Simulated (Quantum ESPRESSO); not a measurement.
# Phonon branches of ZrN

ZrN, cubic, space group Fm3̄m (No. 225), with a = 4.596 Å. The phonons were computed with PBE in Quantum ESPRESSO by linear response on a 3 × 3 × 3 mesh of wavevectors (a plane-wave cutoff of 1143 eV and 9 × 9 × 9 k-points). Acoustic and optical branches have colours of their own.

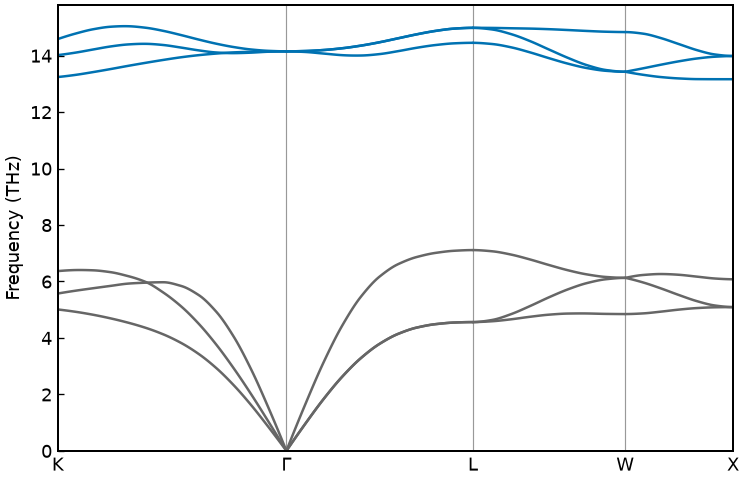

The primitive cell holds two atoms, which makes six branches: three acoustic ones and three optical ones. The top of the dispersion is 15.04 THz, reached between K and Γ, about 31 % of the way from K. A gap from 7.11 to 13.16 THz parts the acoustic from the optical branches on these lines. Along Γ–L, for example, the two lowest branches coincide: they are the transverse acoustic pair, which reaches 4.56 THz at L. Next to Γ, towards K, the slopes of the three acoustic branches are 4.7, 5.7 and 8.4 km/s; these are the speeds of sound in that direction.

Measured cost of this study's runs, whether or not they are used above (PBE, ZrN, 2 atoms, k-mesh 9×9×9, cutoff 1142.9 eV), all on 8 MPI ranks of Arm Neoverse V2, shared host:

| program | run | q-mesh | wall time |
| --- | --- | --- | --- |
| Quantum ESPRESSO's pw.x | SCF | – | 4.3 s |
| Quantum ESPRESSO's ph.x | phonons by linear response | 3×3×3 | 6.1 min |
| Quantum ESPRESSO's epw.x | Wannier functions and couplings on the coarse meshes | 3×3×3 | 10 min |

Each time is that of one step. Some steps read the files of earlier runs, which need not all be listed here.

[This study's Quantum ESPRESSO runs used version 7.5.]
